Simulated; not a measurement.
**Run report: Sn4BO4, geometry relaxation (part 1 of 3)**

The run: geometry relaxation of Sn4BO4 (slab, 9 atoms in the cell). Method and program: DFT PBE+D3(BJ), scalar-relativistic, plane waves, PAW, no spin polarisation.

The structure derives from an entry of the Crystallography Open Database. The input holds or restrains some coordinates. Forces given for the steps count only the free coordinates. It belongs to a series of runs on one base structure; here: B put at a top O site.

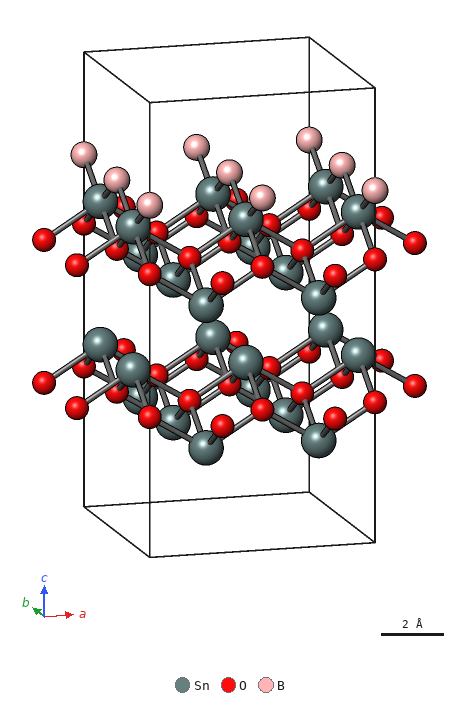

The structure as given in the input (ball-and-stick view of the 2 × 2 repeat of the cell, with the vacuum cut short, seen slightly off an axis; bonded neighbours outside the cell are drawn too). An atom can appear more than once, as a periodic image.

The input:
```yaml
crystal:
  lattice:
    - [3.8370962924, 0.0, 0.0]
    - [0.0, 3.8370962924, 0.0]
    - [0.0, 0.0, 26.0788311652]
  atoms:
    - { symbol: Sn, position: [0.5, 0.0, 0.3259348529] }
    - { symbol: O, position: [0.0, 0.0, 0.3703521303] }
    - { symbol: O, position: [0.5, 0.5, 0.3703521303] }
    - { symbol: Sn, position: [0.0, 0.5, 0.4147694077] }
    - { symbol: Sn, position: [0.5, 0.0, 0.5094795753] }
    - { symbol: O, position: [0.0, 0.0, 0.5542242757] }
    - { symbol: O, position: [0.5, 0.5, 0.5542242757] }
    - { symbol: Sn, position: [0.0, 0.5, 0.5990615275] }
    - { symbol: B, position: [0.0, 0.0, 0.642775143] }
basis:
  ecutwfc: 420
kpoints:
  mp_grid: { grid: [8, 8, 1] }
hamiltonian:
  xc: pbe
  dispersion: d3bj
scf:
  occupations: { method: gaussian, width: 0.1 }
output:
  forces: true
  eigenvalues: true
  write_density: true
  write_potential: true
  elf: true
  volumetric_format: npy
relax:
  adjacent_minimum: "off"
  f_tol: 0.03
  max_steps: 70
  constraints: [{ sites: [0, 1, 2, 3] }]
efield:
  axis: 3
  dipole_correction: true
  ramp_width: 0.04
```

Launched with:
```bash
dft run input.yaml --threads 2 --pin off --max-ram 5120MiB --backend cpu --events-out ev --progress --plain --runs-dir out
```

Output:
```
Engine: dft, x86_64-unknown-linux-gnu
Pseudopotentials: kind: paw
Pseudopotential: Sn, paw, valence charge 14, recommended cutoff 420 eV (normal), Sn.paw
Pseudopotential: O, paw, valence charge 6, recommended cutoff 420 eV (normal), O.paw
Pseudopotential: B, paw, valence charge 3, recommended cutoff 420 eV (normal), B.paw
Functional definition: PBE
  parameter kappa = 0.804
  parameter beta = 0.06672455060314922
  exchange = pbe_x(kappa = kappa, mu = beta*pi^2/3)
  correlation = pbe_c(beta = beta)
Crystal: 9 atoms, lattice volume = 383.967 Å³
Basis set: ecut = 420 eV, 7559 PW (Γ), exchange–correlation on 54×54×360 points (8 copies of the dense FFT grid, shifted against one another)
Bands: 51, of which v1, the nominal top of the filled ones, is band 42 counted from 1 (41 counted from 0)
Symmetry: 4 space group operations
Space group: Pmm2 (ITA 25), of the structure as read, at distance tolerance 7.3e-5 Å
k-points: 25 of 64
Non-local potential: Sn, projectors of the file, l = 0: 2, l = 1: 2, l = 2: 2, l = 3: 2
Non-local potential: O, projectors of the file, l = 0: 2, l = 1: 2, l = 2: 1
Non-local potential: B, projectors of the file, l = 0: 2, l = 1: 2, l = 2: 1
PAW form: soft (Blöchl's): semilocal exchange-correlation on the pseudo side does not see the compensation charge
PAW one-centre angular grid: Sn, 590 points (default); XC on 64 Gauss nodes
PAW one-centre angular grid: O, 110 points (default); XC on 64 Gauss nodes
PAW one-centre angular grid: B, 110 points (default); XC on 64 Gauss nodes
Initial density: superposition of atomic densities (neutral atoms: chi_scale 0, normalization atom), corrected by the library's trained network
Initial wavefunctions: pseudopotential atomic-orbital guess
Functional: x = pbe(κ = 0.804, μ = 0.2195149727645171), c = pbe(β = 0.06672455060314922)
SCF iter   1: F=—  HF=-26519.612077 eV  |F-HF|=—  |Δ(HF+E_count)|=         —  Δρ=6.47e-3  dr2=7.50e-1  ethr=1.77e-3  p=-0.064 e·Å  D=-3.00e-2 V/Å  ΔV_dip=0.78 eV  dr2_dipole=9.79e-2  V_vac-E_F(+/−)=4.54/3.76 eV  ⟨swp⟩=8.4  Hψ=5650  notcnv=0
efield: sawtooth ramp at fractional position 0.9644 (placed from the atoms, in the widest stretch of the axis that holds none; the zero of the levels goes with the place), width 0.0400; the density the first Hamiltonian is built on has a dipole p = -0.064 e·Å; the dipole correction subtracts the counter field D = -3.00e-2 V/Å, which shifts the + side's vacuum level by +0.78 eV against the − side's; the planar-averaged density in the ramp window peaks in size at 1.7e-5 e/Å³
preconditioner: auto → LDOS  [metal: Δε(μ)=0.009 eV  Ē_g=17.219 eV  σ=0.100 eV  W_gap=0.05  n_scr=60 (ndim 8)  ℏωp=17.3 eV  f_vac=0.570  D(μ)=1.55/eV (n_scr^D=6)  β→1.0]
SCF iter   2: F=—  HF=-26519.564426 eV  |F-HF|=—  |Δ(HF+E_count)|=   4.77e-2  Δρ=3.16e-3  dr2=1.53e-1  ethr=9.04e-4  p=-0.024 e·Å  D=-1.15e-2 V/Å  ΔV_dip=0.30 eV  dr2_dipole=1.02e-2  V_vac-E_F(+/−)=4.52/4.22 eV  ⟨swp⟩=3.0  Hψ=1796  notcnv=0  defer=88
SCF iter   3: F=—  HF=-26519.549614 eV  |F-HF|=—  |Δ(HF+E_count)|=   1.48e-2  Δρ=2.02e-3  dr2=5.26e-2  ethr=1.84e-4  p=-0.107 e·Å  D=-5.06e-2 V/Å  ΔV_dip=1.32 eV  dr2_dipole=6.40e-3  V_vac-E_F(+/−)=4.48/3.16 eV  ⟨swp⟩=2.9  Hψ=2473  notcnv=0  defer=89
SCF iter   4: F=—  HF=-26519.538912 eV  |F-HF|=—  |Δ(HF+E_count)|=   1.07e-2  Δρ=8.17e-4  dr2=3.81e-3  ethr=6.34e-5  p=-0.075 e·Å  D=-3.51e-2 V/Å  ΔV_dip=0.92 eV  dr2_dipole=4.87e-6  V_vac-E_F(+/−)=4.47/3.55 eV  ⟨swp⟩=2.0  Hψ=2226  notcnv=0  defer=79
SCF iter   5: F=—  HF=-26519.538586 eV  |F-HF|=—  |Δ(HF+E_count)|=   3.26e-4  Δρ=5.29e-4  dr2=1.41e-3  ethr=4.59e-6  p=-0.071 e·Å  D=-3.36e-2 V/Å  ΔV_dip=0.88 eV  dr2_dipole=6.76e-5  V_vac-E_F(+/−)=4.46/3.58 eV  ⟨swp⟩=2.1  Hψ=1902  notcnv=0  defer=79
SCF iter   6: F=—  HF=-26519.538471 eV  |F-HF|=—  |Δ(HF+E_count)|=   1.15e-4  Δρ=1.89e-4  dr2=2.18e-4  ethr=1.70e-6  p=-0.072 e·Å  D=-3.38e-2 V/Å  ΔV_dip=0.88 eV  dr2_dipole=4.26e-6  V_vac-E_F(+/−)=4.45/3.57 eV  ⟨swp⟩=2.0  Hψ=1525  notcnv=0  defer=79
SCF iter   7: F=—  HF=-26519.538487 eV  |F-HF|=—  |Δ(HF+E_count)|=   1.56e-5  Δρ=8.21e-5  dr2=2.93e-5  ethr=2.63e-7  p=-0.071 e·Å  D=-3.36e-2 V/Å  ΔV_dip=0.88 eV  dr2_dipole=7.69e-8  V_vac-E_F(+/−)=4.45/3.57 eV  ⟨swp⟩=2.2  Hψ=1665  notcnv=0  defer=79
SCF iter   8: F=-26519.538487 eV  HF=-26519.538493 eV  |F-HF|=6.65e-6  |Δ(HF+E_count)|=   6.43e-6  Δρ=4.86e-5  dr2=9.23e-6  ethr=2.71e-8  p=-0.071 e·Å  D=-3.35e-2 V/Å  ΔV_dip=0.87 eV  dr2_dipole=4.64e-9  V_vac-E_F(+/−)=4.44/3.57 eV  ⟨swp⟩=25.7  Hψ=15088  notcnv=0
SCF 1 converged in 8 iterations: F = -26519.538487 eV  dr2 = 9.23e-6
  greatest PAW one-centre occupation: 0.993 electrons in one spin orbital (limit 2), on the Sn atom at site 0 (counted from 0), in its partial waves of l = 2
relax step   1: F+E_penalty+E_count = -26519.53848659 eV  Δ(F+E_penalty+E_count) = +0.000e0 eV  max|allowed force component| = 1.356e0 eV/Å  Δτ_max = 0.0000 Å  (8 SCF iters, dr2 threshold 2.25e-5 eV, accepted)
Initial density: handed on by an earlier stage of this run
Initial wavefunctions: those handed on with the density
iter 1 solved again at ethr=1.56e-4 eV; its pass at ethr=3.10e-3 eV (dr2=1.30e-1 eV) is discarded
SCF iter   1: F=—  HF=-26519.702046 eV  |F-HF|=—  |Δ(HF+E_count)|=         —  Δρ=4.05e-3  dr2=1.34e-1  ethr=1.56e-4  p=-0.071 e·Å  D=-3.35e-2 V/Å  ΔV_dip=0.87 eV  dr2_dipole=2.44e-2  V_vac-E_F(+/−)=4.52/3.65 eV  ⟨swp⟩=1.1  Hψ=4155  notcnv=0  defer=78
efield: sawtooth ramp at fractional position 0.9644 (handed on by an earlier solve), width 0.0400; the density the first Hamiltonian is built on has a dipole p = -0.071 e·Å; the dipole correction subtracts the counter field D = -3.35e-2 V/Å, which shifts the + side's vacuum level by +0.87 eV against the − side's; the planar-averaged density in the ramp window peaks in size at 2.6e-6 e/Å³
preconditioner: auto → LDOS  [metal: Δε(μ)=0.079 eV  Ē_g=17.306 eV  σ=0.100 eV  W_gap=0.42  n_scr=60 (ndim 8)  ℏωp=17.3 eV  f_vac=0.570  D(μ)=1.37/eV (n_scr^D=6)  β→1.0]
SCF iter   2: F=—  HF=-26519.683664 eV  |F-HF|=—  |Δ(HF+E_count)|=   1.84e-2  Δρ=3.14e-3  dr2=5.11e-2  ethr=1.56e-4  p=-0.035 e·Å  D=-1.63e-2 V/Å  ΔV_dip=0.43 eV  dr2_dipole=2.02e-3  V_vac-E_F(+/−)=4.29/3.86 eV  ⟨swp⟩=2.1  Hψ=1825  notcnv=0  defer=78
SCF iter   3: F=—  HF=-26519.673474 eV  |F-HF|=—  |Δ(HF+E_count)|=   1.02e-2  Δρ=8.24e-4  dr2=4.32e-3  ethr=6.16e-5  p=-0.037 e·Å  D=-1.75e-2 V/Å  ΔV_dip=0.46 eV  dr2_dipole=3.60e-5  V_vac-E_F(+/−)=4.34/3.88 eV  ⟨swp⟩=2.0  Hψ=1959  notcnv=0  defer=80
SCF iter   4: F=—  HF=-26519.673136 eV  |F-HF|=—  |Δ(HF+E_count)|=   3.38e-4  Δρ=2.18e-4  dr2=6.49e-4  ethr=5.21e-6  p=-0.042 e·Å  D=-1.96e-2 V/Å  ΔV_dip=0.51 eV  dr2_dipole=2.66e-4  V_vac-E_F(+/−)=4.31/3.80 eV  ⟨swp⟩=2.0  Hψ=1551  notcnv=0  defer=80
SCF iter   5: F=—  HF=-26519.673041 eV  |F-HF|=—  |Δ(HF+E_count)|=   9.56e-5  Δρ=1.21e-4  dr2=1.85e-4  ethr=7.82e-7  p=-0.035 e·Å  D=-1.67e-2 V/Å  ΔV_dip=0.44 eV  dr2_dipole=1.94e-6  V_vac-E_F(+/−)=4.30/3.87 eV  ⟨swp⟩=2.3  Hψ=1987  notcnv=0  defer=80
SCF iter   6: F=-26519.673015 eV  HF=-26519.673026 eV  |F-HF|=1.17e-5  |Δ(HF+E_count)|=   1.43e-5  Δρ=6.06e-5  dr2=2.66e-5  ethr=1.20e-7  p=-0.036 e·Å  D=-1.70e-2 V/Å  ΔV_dip=0.44 eV  dr2_dipole=1.39e-7  V_vac-E_F(+/−)=4.29/3.85 eV  ⟨swp⟩=22.4  Hψ=13902  notcnv=0
SCF 2 converged in 6 iterations: F = -26519.673015 eV  dr2 = 2.66e-5
  greatest PAW one-centre occupation: 0.994 electrons in one spin orbital (limit 2), on the Sn atom at site 4 (counted from 0), in its partial waves of l = 2
relax step   2: F+E_penalty+E_count = -26519.67301458 eV  Δ(F+E_penalty+E_count) = -1.345e-1 eV  max|allowed force component| = 3.847e-1 eV/Å  Δτ_max = 0.0849 Å  (6 SCF iters, dr2 threshold 1.00e-4 eV, accepted)
iter 1 solved again at ethr=9.76e-5 eV; its pass at ethr=3.10e-3 eV (dr2=8.10e-2 eV) is discarded
SCF iter   1: F=—  HF=-26519.732465 eV  |F-HF|=—  |Δ(HF+E_count)|=         —  Δρ=4.81e-3  dr2=8.18e-2  ethr=9.76e-5  p=-0.036 e·Å  D=-1.70e-2 V/Å  ΔV_dip=0.44 eV  dr2_dipole=8.31e-4  V_vac-E_F(+/−)=4.36/3.91 eV  ⟨swp⟩=1.4  Hψ=4762  notcnv=0  defer=46
efield: sawtooth ramp at fractional position 0.9644 (handed on by an earlier solve), width 0.0400; the density the first Hamiltonian is built on has a dipole p = -0.036 e·Å; the dipole correction subtracts the counter field D = -1.70e-2 V/Å, which shifts the + side's vacuum level by +0.44 eV against the − side's; the planar-averaged density in the ramp window peaks in size at 2.6e-6 e/Å³
preconditioner: auto → LDOS  [metal: Δε(μ)=0.081 eV  Ē_g=17.341 eV  σ=0.100 eV  W_gap=0.43  n_scr=60 (ndim 8)  ℏωp=17.3 eV  f_vac=0.569  D(μ)=1.16/eV (n_scr^D=6)  β→1.0]
SCF iter   2: F=—  HF=-26519.713805 eV  |F-HF|=—  |Δ(HF+E_count)|=   1.87e-2  Δρ=2.27e-3  dr2=2.72e-2  ethr=9.76e-5  p=-0.004 e·Å  D=-1.89e-3 V/Å  ΔV_dip=0.05 eV  dr2_dipole=1.75e-3  V_vac-E_F(+/−)=4.14/4.09 eV  ⟨swp⟩=2.0  Hψ=2373  notcnv=0  defer=46
SCF iter   3: F=—  HF=-26519.706346 eV  |F-HF|=—  |Δ(HF+E_count)|=   7.46e-3  Δρ=8.65e-4  dr2=8.33e-3  ethr=3.28e-5  p=-0.027 e·Å  D=-1.28e-2 V/Å  ΔV_dip=0.33 eV  dr2_dipole=1.16e-3  V_vac-E_F(+/−)=4.17/3.84 eV  ⟨swp⟩=2.0  Hψ=2438  notcnv=0  defer=61
SCF iter   4: F=—  HF=-26519.704709 eV  |F-HF|=—  |Δ(HF+E_count)|=   1.64e-3  Δρ=3.44e-4  dr2=1.04e-3  ethr=1.00e-5  p=-0.013 e·Å  D=-6.29e-3 V/Å  ΔV_dip=0.16 eV  dr2_dipole=9.49e-5  V_vac-E_F(+/−)=4.16/4.00 eV  ⟨swp⟩=2.0  Hψ=1964  notcnv=0  defer=73
SCF iter   5: F=—  HF=-26519.704514 eV  |F-HF|=—  |Δ(HF+E_count)|=   1.95e-4  Δρ=1.30e-4  dr2=1.01e-4  ethr=1.26e-6  p=-0.016 e·Å  D=-7.43e-3 V/Å  ΔV_dip=0.19 eV  dr2_dipole=2.41e-6  V_vac-E_F(+/−)=4.16/3.96 eV  ⟨swp⟩=2.2  Hψ=1704  notcnv=0  defer=72
SCF iter   6: F=—  HF=-26519.704522 eV  |F-HF|=—  |Δ(HF+E_count)|=   7.98e-6  Δρ=8.60e-5  dr2=4.72e-5  ethr=1.22e-7  p=-0.015 e·Å  D=-6.93e-3 V/Å  ΔV_dip=0.18 eV  dr2_dipole=2.91e-6  V_vac-E_F(+/−)=4.15/3.97 eV  ⟨swp⟩=2.3  Hψ=1764  notcnv=0  defer=72
SCF iter   7: F=—  HF=-26519.704520 eV  |F-HF|=—  |Δ(HF+E_count)|=   1.51e-6  Δρ=5.72e-5  dr2=1.50e-5  ethr=5.68e-8  p=-0.015 e·Å  D=-7.25e-3 V/Å  ΔV_dip=0.19 eV  dr2_dipole=2.03e-7  V_vac-E_F(+/−)=4.15/3.96 eV  ⟨swp⟩=2.1  Hψ=1762  notcnv=0  defer=71
iter 8 did not close the SCF: its close was put off until two iterations running show no level that it waits for move by more than its bar (scf_convergence_deferred on its scf_iter line)
SCF iter   8: F=-26519.704519 eV  HF=-26519.704520 eV  |F-HF|=1.78e-7  |Δ(HF+E_count)|=   6.54e-7  Δρ=1.70e-5  dr2=1.45e-6  ethr=1.11e-8  p=-0.015 e·Å  D=-7.08e-3 V/Å  ΔV_dip=0.18 eV  dr2_dipole=1.15e-9  V_vac-E_F(+/−)=4.14/3.96 eV  ⟨swp⟩=22.4  Hψ=13049  notcnv=0
iter 9 did not close the SCF: its close was put off until two iterations running show no level that it waits for move by more than its bar (scf_convergence_deferred on its scf_iter line)
SCF iter   9: F=-26519.704520 eV  HF=-26519.704520 eV  |F-HF|=5.34e-8  |Δ(HF+E_count)|=   3.92e-7  Δρ=4.80e-6  dr2=9.06e-8  ethr=1.75e-9  p=-0.015 e·Å  D=-7.02e-3 V/Å  ΔV_dip=0.18 eV  dr2_dipole=4.69e-9  V_vac-E_F(+/−)=4.14/3.96 eV  ⟨swp⟩=12.3  Hψ=10503  notcnv=0
SCF iter  10: F=-26519.704520 eV  HF=-26519.704520 eV  |F-HF|=2.46e-8  |Δ(HF+E_count)|=   7.93e-8  Δρ=4.11e-6  dr2=6.44e-8  ethr=1.09e-10  p=-0.015 e·Å  D=-6.99e-3 V/Å  ΔV_dip=0.18 eV  dr2_dipole=7.32e-11  V_vac-E_F(+/−)=4.14/3.96 eV  ⟨swp⟩=10.7  Hψ=9873  notcnv=0
SCF 3 converged in 10 iterations: F = -26519.704520 eV  dr2 = 6.44e-8
relax step   3: F+E_penalty+E_count = -26519.70452004 eV  Δ(F+E_penalty+E_count) = -3.151e-2 eV  max|allowed force component| = 3.617e-1 eV/Å  Δτ_max = 0.1299 Å  (10 SCF iters, dr2 threshold 9.25e-6 eV, accepted)
```

Cost: the PBE+D3(BJ) relaxation behind this (9 atoms in its input) took 2.8 min on 2 threads of Intel Xeon Platinum 8259CL (Skylake/Cascade Lake), with a peak memory of 0.83 GiB. The host was shared, and the program was a development build.
